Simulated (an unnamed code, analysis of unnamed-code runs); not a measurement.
# Charge state +1 of V_S (F centre) in MgS (Fm-3m), part 2 of 2

Aim: the structure, spin and electronic states of V_S (F centre) in MgS (Fm-3m) with charge +1. The model is a cell of 64 host atoms with 1 S taken out.

unnamed code; plane-wave PAW DFT, PBE; relaxation and single points of a defect supercell at fixed charge in a uniform background.

So far: Starting point; Relaxation, PBE.

**3. Levels and charges at this geometry**

Level of this step: plane-wave PAW DFT, PBE; single point of a charged defect supercell on the structure relaxed with PBE (unnamed code).

This run also reports how far each state near the gap is spread, and the spin density at the nuclei.

qp1_M1.point/input.yaml

```yaml
crystal:
  checkpoint: "../qp1_M1.relax_smeared.run"
  host: checkpoint
total_charge: 1
basis:
  ecutwfc: 420
  xc_grid: 2
hamiltonian:
  xc: pbe
kpoints:
  mp_grid: { grid: [1, 1, 1] }
magnetization:
  spin_polarized: true
  initial_magnetization: 1
  spin_locking: { lock_magnetization: hard }
scf:
  occupations: { method: fermi_dirac, width: 0.01 }
  max_iter: 80
output:
  forces: true
  eigenvalues: true
  charged_corrections:
    epsilon: 5.41
    static_epsilon: 16.34
    defect_position: [0.25, 0.5, 0.5]
  eigenstates: { localisation: true }
  populations: true
  efg: {}
  band_densities: [{ bands: [v1, v1] }, { bands: [c1, c1] }]
  write_density: true
  write_potential: true
  volumetric_format: npy
checkpoint:
  read: "../qp1_M1.relax_smeared.run"
  write: "../qp1_M1.point.run"
  compress: false
  write_wavefunctions: false
  write_every: 100000
```

The run is started by

```console
> dft run input.yaml --threads 4 --pin off --max-ram 7536MiB --backend cpu --events-out ev --progress --plain --runs-dir out
```

Numbers of over 12 decimals in the logs are rounded to 6 here.

Log:

```text
[...]
Warning: at least one further symmetry operation maps every atom of the structure, as the run holds it, onto an atom to within 3.28e-5 (fractional), and is not used: no operation is sought that the atoms, as the run holds them, miss by more than 2.00e-5, [...]
crystal.checkpoint: the structure is that of <dir>, a `relax` run, at its step 4: its result, under pbe at a charge of 1 e; 63 atoms read, 0 with a starting moment; crystal.structure_sha256 for this input is
[...]
Crystal: 63 atoms, lattice volume = 1144.066 Å³
Basis set: ecut = 420 eV, 22335 PW (Γ), exchange–correlation on 144×144×144 points (8 copies of the dense FFT grid, shifted against one another)
Bands: 316, of which v1, the nominal top of the filled ones, is band 253 counted from 1 (252 counted from 0)
Symmetry: 1 space group operations
[...]
k-points: 1
[...]
Starting moments: Σ|m| = 1 μB on 63 of 63 sites; this step starts from the density that it was given
[...]
SCF iter   1: F=—  HF=-89620.635604 eV  |F-HF|=—  |Δ(HF+E_count)|=         —  Δρ=2.54e-7 (↑2.34e-7 ↓2.54e-7)  dr2=5.19e-9  dr2_m=2.28e-11  M=1.000 μB ∫|m|=1.068 μB  β_m=0.30  ethr=3.25e-12  ⟨swp⟩=5.0  Hψ=1567  notcnv=0
[...]
SCF iter   2: F=-89620.635604 eV  HF=-89620.635604 eV  |F-HF|=4.80e-10  |Δ(HF+E_count)|=  1.46e-10  Δρ=1.96e-7 (↑1.82e-7 ↓1.96e-7)  dr2=3.14e-9  dr2_m=1.26e-11  M=1.000 μB ∫|m|=1.068 μB  ethr=1.03e-12  ⟨swp⟩=5.5  Hψ=2397  notcnv=0
SCF 1 converged in 2 iterations: F = -89620.635604 eV  dr2 = 3.14e-9
[...]
SCF converged after 2 iterations
Magnetization: 1.0000 μB (253.0000 up, 252.0000 down)
Absolute magnetization: 1.0680 μB (∫|ρ↑−ρ↓|, with the PAW one-centre terms)
[...]
Per-site moments (μB) at R_I (Å): [(0.000686352, 1.076549), (0.00129519, 1.077376), (0.00390176, 1.075404), [... 60 left out ...]
Free energy (F): -89620.635604 eV
[...]
Internal energy: -89620.635604 eV  (E = F + TS)
E sigma→0 (E₀):  -89620.635604 eV
Fermi energy:    7.767318 (↑ 8.107816, ↓ 7.101903) eV
[...]
--- Forces (eV/Å), atoms counted from 1 ---
  atom   1  Mg    -0.00085970     0.00017745    -0.00009429
  atom   2  Mg    -0.00003710    -0.00018414     0.00010487
  [... 9 atoms left out ...]
  atom  12  Mg     0.00005295     0.00014534     0.00036366
  [... 6 atoms left out ...]
  atom  19  Mg     0.00027375    -0.00012040    -0.00013247
  [... 4 atoms left out ...]
  atom  24  S      0.00010505     0.00018834    -0.00013445
  atom  25  Mg     0.00011522     0.00032982     0.00021010
  [... 1 atom left out ...]
  atom  27  Mg     0.00018068     0.00030919    -0.00081733
  atom  28  Mg     0.00022538    -0.00044993    -0.00011706
  atom  29  S     -0.00014102    -0.00017813     0.00008415
  atom  30  S     -0.00009439    -0.00024554    -0.00001132
  atom  31  S     -0.00007647     0.00047629     0.00052568
  [... 24 atoms left out ...]
  atom  56  Mg    -0.00036130     0.00032967     0.00010794
  [... 7 atoms left out ...]
  max |Σ_I F_I| component: 1.71e-4 eV/Å
--- PAW observables at the nuclei: V_zz in 10²¹ V/m², potentials from the cell's mean, atoms counted from 1 ---
  [... 22 lines on atoms farther from the defect left out ...]
  atom  12  Mg V_zz =    +0.946530   η = 0.0026   by run symmetry: allowed
            electrostatic potential = -1100.543752 V   contact ρ = 7796.948515 e/Å³   contact ρ_s (e/Å³): all electrons +0.226139, valence +0.221191
  [... 12 lines on atoms farther from the defect left out ...]
  atom  19  Mg V_zz =    +0.946793   η = 0.0006   by run symmetry: allowed
[...]
atom  24  S  V_zz =    +1.779169   η = 0.3788   by run symmetry: allowed
[...]
atom  25  Mg V_zz =    +0.946597   η = 0.0014   by run symmetry: allowed
[...]
atom  27  Mg V_zz =    +0.946454   η = 0.0016   by run symmetry: allowed
[...]
atom  28  Mg V_zz =    +0.946784   η = 0.0000   by run symmetry: allowed
[...]
atom  29  S  V_zz =    +1.778542   η = 0.3789   by run symmetry: allowed
[...]
atom  30  S  V_zz =    +1.778819   η = 0.3787   by run symmetry: allowed
[...]
atom  31  S  V_zz =    +1.778181   η = 0.3800   by run symmetry: allowed
[...]
atom  56  Mg V_zz =    +0.946887   η = 0.0013   by run symmetry: allowed
[...]
--- Charged-cell corrections in eV (Makov–Payne, q = +1.000 e, ε = 5.410 of the electrons, 16.340 with the ions) ---
[...]
E_corr1          = +0.361032  (monopole, q²α_M/2εL)
  F Makov-Payne    = n/a  (the rows are of the electrons' constant alone; dft place-levels tells what screens the charge)
[...]
--- Band table (eV) ---
[...]
--- Löwdin populations: 63 sites ---
  site symbol       q [e]    m [muB]
     0     Mg      8.5631     0.0029
     1     Mg      8.5649     0.0030
  [... 9 atoms left out ...]
    11     Mg      8.6168     0.0602
  [... 6 atoms left out ...]
    18     Mg      8.6168     0.0602
  [... 4 atoms left out ...]
    23      S      7.2866     0.0085
    24     Mg      8.6168     0.0602
  [... 1 atom left out ...]
    26     Mg      8.6167     0.0601
    27     Mg      8.6167     0.0601
    28      S      7.2866     0.0085
    29      S      7.2866     0.0085
    30      S      7.2866     0.0085
  [... 24 atoms left out ...]
    55     Mg      8.6167     0.0601
  [... 7 atoms left out ...]
  spilling = 0.009083 (of n_electrons = 505.000000)
--- Band densities, each state counted as filled ---
  window                                       electrons  max residual (eV)  cut levels
  bands: [v1, v1]                    1.000000 + 1.000000             2.8e-5           0
  bands: [c1, c1]                    1.000000 + 1.000000             4.4e-6           2
```

The job ended after 11 s (4 threads of Intel Xeon 6975P-C (Granite Rapids), shared host; peak memory 2 GiB; 40 s of CPU time).

From eigenstates.tsv, first k-point; energies on the run's zero. The participation number counts the atoms that a state is spread over, of 63; bands count from 0.

| spin | band | energy (eV) | occupation | participation | largest share on | share |
| --- | --- | --- | --- | --- | --- | --- |
| down | 246 | 5.524 | 1.00 | 27.0 | S22 | 0.06 |
| down | 247 | 5.537 | 1.00 | 20.6 | S31 | 0.07 |
| down | 248 | 5.537 | 1.00 | 20.6 | S30 | 0.06 |
| down | 249 | 6.012 | 1.00 | 37.5 | S47 | 0.03 |
| down | 250 | 6.012 | 1.00 | 37.5 | S39 | 0.03 |
| down | 251 | 6.012 | 1.00 | 37.6 | S7 | 0.04 |
| down | 252 | 8.181 | 0.00 | 23.1 | Mg12 | 0.08 |
| down | 253 | 8.888 | 0.00 | 30.4 | Mg1 | 0.06 |
| down | 254 | 8.888 | 0.00 | 30.4 | Mg34 | 0.05 |
| down | 255 | 9.074 | 0.00 | 23.8 | Mg2 | 0.07 |
| down | 256 | 9.973 | 0.00 | 53.0 | S38 | 0.03 |
| up | 247 | 5.532 | 1.00 | 20.6 | S31 | 0.07 |
| up | 248 | 5.532 | 1.00 | 20.6 | S30 | 0.06 |
| up | 249 | 6.007 | 1.00 | 37.4 | S47 | 0.03 |
| up | 250 | 6.007 | 1.00 | 37.4 | S39 | 0.03 |
| up | 251 | 6.007 | 1.00 | 37.5 | S7 | 0.04 |
| up | 252 | 7.354 | 1.00 | 15.8 | Mg12 | 0.10 |
| up | 253 | 8.868 | 0.00 | 30.4 | Mg1 | 0.06 |
| up | 254 | 8.868 | 0.00 | 30.4 | Mg34 | 0.05 |
| up | 255 | 8.987 | 0.00 | 22.6 | Mg2 | 0.07 |
| up | 256 | 9.897 | 0.00 | 56.2 | S38 | 0.03 |
| up | 257 | 10.133 | 0.00 | 16.4 | Mg25 | 0.14 |

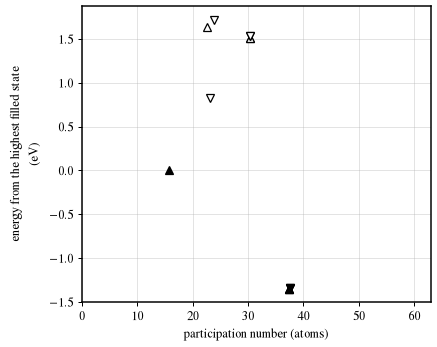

States next to the filling edge at the first k-point: energy against spread. Filled marks are occupied, open marks empty; triangles up and down are the spins.

Under PBE at the zone centre alone, the highest filled state is spin up, spread over 16 of 63 atoms, and the lowest empty one, 0.83 eV above it, is spin down, spread over 23 of 63 atoms.

Löwdin populations of the atoms near the centre, and their excess over far atoms of the same element, which can also hold differences between inequivalent host sites (the log counts sites from 0):

```csv
atom,distance from the centre (Å),electrons,excess
Mg28,2.71,8.617,0.053
Mg25,2.71,8.617,0.053
Mg27,2.71,8.617,0.053
Mg19,2.71,8.617,0.053
Mg56,2.72,8.617,0.053
Mg12,2.72,8.617,0.053
S30,3.64,7.287,-0.004
S31,3.64,7.287,-0.004
```

The atoms' spheres hold 0.24 of the 1 μB, none over 0.02 μB.

Isotropic hyperfine couplings from the contact spin densities (Fermi contact term with core polarisation, no dipolar part), the largest:

| atom | isotope | distance from the centre (Å) | contact spin density (e/Å³) | A (MHz) |
| --- | --- | --- | --- | --- |
| S7 | 33S | 7.39 | 0.545 | 27.8 |
| S46 | 33S | 7.39 | 0.545 | 27.8 |
| S54 | 33S | 7.39 | 0.545 | 27.8 |
| Mg19 | 25Mg | 2.71 | 0.226 | -9.2 |
| Mg25 | 25Mg | 2.71 | 0.226 | -9.2 |
| Mg12 | 25Mg | 2.72 | 0.226 | -9.2 |
| Mg56 | 25Mg | 2.72 | 0.226 | -9.2 |
| Mg28 | 25Mg | 2.71 | 0.226 | -9.2 |
| Mg27 | 25Mg | 2.71 | 0.226 | -9.2 |
| S8 | 33S | 3.65 | 0.153 | 7.8 |

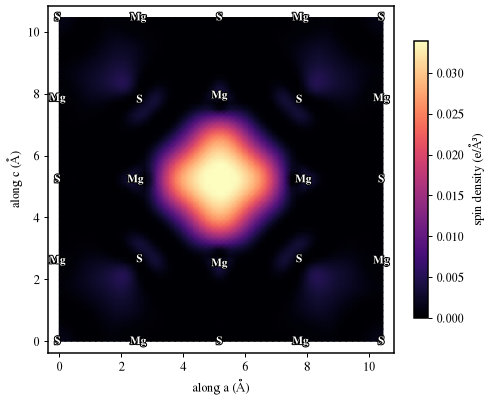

Spin density in the ac plane at fractional y = 0.500, through the centre, with atoms of Mg and S within 0.45 Å of it.

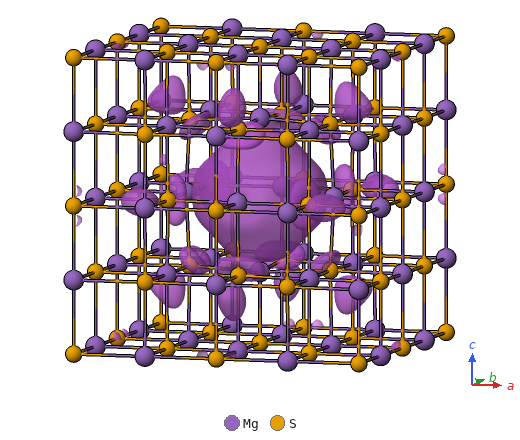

Surface of spin density = 0.0026 e/Å³, which holds about 70 % of the integral of its size.

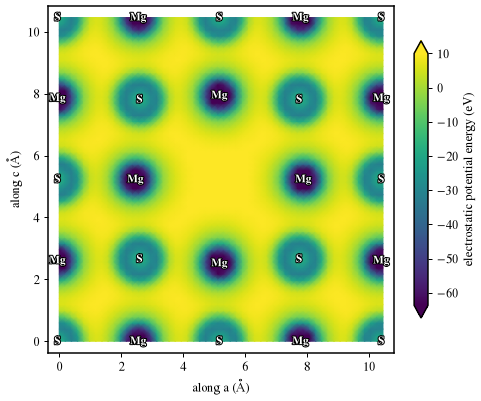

Electrostatic potential energy in the ac plane at fractional y = 0.500, through the centre, with atoms of Mg and S within 0.45 Å of it. With pseudopotentials it is smooth inside the atoms' cores, unlike the true potential.

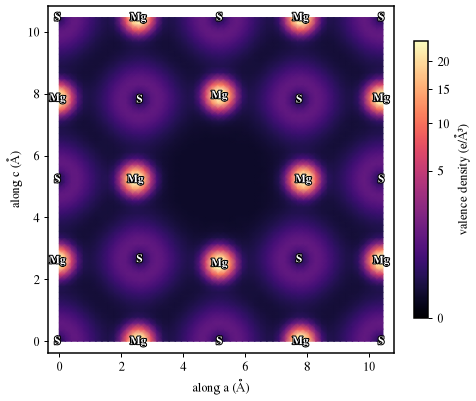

Valence density in the ac plane at fractional y = 0.500, through the centre, with atoms of Mg and S within 0.45 Å of it. It is the smooth field of the valence electrons, not physical close to the nuclei. The colour scale is stretched toward low values.

From the caveats of place-levels on the PBE run of this state at the zone centre alone, each cut to its opening words:

- charge +1 (1 μB): it parts from the run at its places by a charge that spreads by about 1.9 Å along one vector (1.8 Å or more is wide), by its potential at epsilon 5.41, taken [...]
- charge +1 (1 μB): its only k-point is the zone centre, where a defect's energies can be off by tenths of an eV or more
- charge +1 (1 μB): flagged: stability check not made

**4. Summary of results**

| Item | Value |
| --- | --- |
| charge | +1 |
| total moment | 1.00 μB, locked in the input |
| energy gained in the first finished relaxation of this state as set up | 0.71 eV, from the randomly displaced start |
| largest displacement from the ideal sites | 0.10 Å |
| atoms nearest to the centre | Mg 2.71, Mg 2.71, Mg 2.71, Mg 2.71, Mg 2.72, Mg 2.72 Å |
| highest filled state at the first k-point | spin up, spread over 16 of 63 atoms |
| lowest empty state at the first k-point | 0.83 eV above it, spin down, spread over 23 of 63 atoms |

At charge +1 the cell relaxes by 0.71 eV from its start (a figure that depends in part on that start) in its first finished relaxation; after the last one (PBE) atoms stand up to 0.10 Å from the ideal sites; at the first k-point the highest filled state is spread over 16 of 63 atoms and the lowest empty one lies 0.83 eV above it. place-levels (PBE) holds charge +1 at 1 μB. The energy fell by 0.708 eV from the randomly displaced start; against the sites as typed, Mg27 ends farthest off, by 0.10 Å, once the mean shift is taken out. Against a neutral run at the same places, place-levels reads the difference in charge as wide (1.92 Å where it is widest against the cell, wide from 1.81 Å); the carrier so read can be that of either run. Under PBE the spin or a carrier reads as spread out; as far as it is, those hyperfine couplings shrink as the cell grows and aren't those of a centre alone. What this leaves open: sampling at the zone centre alone can move energies of charged and open-shell states by tenths of an eV or more in cells of this size; PBE makes the gap too small and tends to spread out bound carriers.

[Logs are printed without paths, hosts, clocks, repeated set-up lines and the standing remarks that a program may print on its own settings, such as how far it seeks lower states.]

[Hosts, paths, dates, database ids (printed as entryN), source tags and the programs' standing remarks are cut or masked in the printed files.]

[A defect's name tells the site on which it was built; relaxed atoms can leave that site.]

[For some hosts the program warned that the k-mesh of the response run may be too coarse for force constants and the static dielectric constant; such warnings are not shown here.]
